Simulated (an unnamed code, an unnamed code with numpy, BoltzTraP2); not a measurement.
## AgCl: |S| of electrons against n = N_ionised, fitted and tested on a withheld row

The database entry behind the starting cell lists a pressure of 8.6 GPa, so it need not match the best structure at ambient conditions.

System: AgCl, 2 Ag and 2 Cl in the cell, space group P2_1/m. Cell as run: a = 3.530, b = 4.011, c = 5.243 Å, angles 90.0, 100.7, 90.0°, 4 atoms. From the study “AgCl: polar coupling, polarons and model mobilities”.

Method: DFT PBEsol, scalar-relativistic, plane waves, PAW (unnamed code). Settings shared by all rows: cutoff 420 eV. The relaxation-time mobilities include in-scattering, computed again from the inputs after a first pass without it. The continuum model cannot tell whether a carrier traps itself on a few atoms, as holes do in many halides and oxides. Two models stand side by side: the polaron model dresses the carrier and counts polar modes alone, while the relaxation-time model keeps the bare mass and adds acoustic and impurity scattering, so their mobilities need not agree. Hellwarth's formula also reads low where kT is well under the phonon energy, by about 3kT/2ħω. These are closed-form models on parabolic, isotropic bands, good for trends.

Parabolic valleys; elastic rates added, polar scattering with in-scattering (Rode's ladder).

Results; the value marked ? is withheld:

```
n = N_ionised (cm⁻³)  |S| of electrons (μV/K)
            1.000e15                      917
            1.000e16                        ?
            1.000e17                      525
            1.000e18                      337
            1.000e19                      161
            1.000e20                       47
```

Fit the rows given and predict the |S| of electrons at n = N_ionised = 1.000e16 cm⁻³.

**Law.** For a non-degenerate semiconductor the Seebeck coefficient moves by (k/e) ln 10 = 198 μV/K for each decade of carriers, a straight line in log10 n. Only rows with |S| over 200 μV/K (a picked bound, near the onset of degeneracy) and past any maximum of |S| are used. In symbols, S = c0 + c1 log10 n, with |S| of electrons in μV/K.

**Fit.** Least squares on 3 rows: the means are 16.6667 for log10 n and 593 for the value; the sums about the means are Sxx = 4.66667 and Sxy = -904. So c1 = Sxy/Sxx = -193.71 and c0 = 593 − c1 × 16.6667 = 3821.57.

```
n = N_ionised (cm⁻³)  log10 n  computed    fit  computed − fit
            1.000e15       15       917  915.9             1.1
            1.000e17       17       525  528.5            -3.5
            1.000e18       18       337  334.8             2.2
```

The slope is -194 μV/K a decade, 98 % of the non-degenerate 198.

**Prediction.** At n = N_ionised = 1.000e16 cm⁻³, log10 n = 16, so the law predicts 722.2 μV/K. The computed value is 719 μV/K, 3.2 below the prediction (0.4 % of it). The row lies between fitted rows, so this is an interpolation.

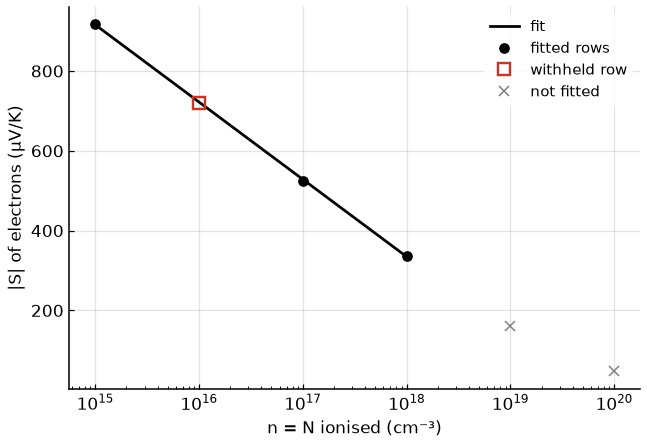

The rows, the fitted law and the withheld row.

Measured cost of this study's runs, whether or not they are used above (PBEsol, AgCl, 4 atoms), all on 2 threads of Intel Xeon Platinum 8375C at 2.90GHz (Ice Lake), shared host:

| program | run | k-mesh | cutoff | dense mesh | runs | wall time |
| --- | --- | --- | --- | --- | --- | --- |
| unnamed code | SCF | 6×4×4 | 420 eV | – | 1 | 1.8 s |
| unnamed code | relaxation of atoms | 8×8×6 | 420 eV | – | 1 | 32 s |
| unnamed code | SCF, dense-mesh levels and bands, from a saved state | 8×8×6 | 420 eV | 12×12×8 | 1 | 15 s |
| unnamed code | SCF and states at listed k-points, from a saved state | 8×8×6 | 420 eV | – | 1 | 8.5 s |
| BoltzTraP2 | BoltzTraP2 interpolation and integration | – | – | 12×12×8 | 1 | 6 s |
| unnamed code | relaxation of atoms and states at listed k-points | 6×6×4 | 420 eV | – | 8 | 7.9 to 13 s each |
| unnamed code | relaxation of atoms | 6×6×4 | 420 eV | – | 1 | 7.9 s |
| unnamed code | DFPT phonons | 8×8×6 | 420 eV | – | 1 | 3.4 min |

[Launcher and loader lines and one remark on files are left out of these logs.]

[Logs are printed without paths, hosts, clocks, repeated set-up lines and the standing remarks that a program may print on its own settings, such as how far it seeks lower states.]

[Hosts, paths, dates, database ids (printed as entryN), source tags and the programs' standing remarks are cut or masked in the printed files.]
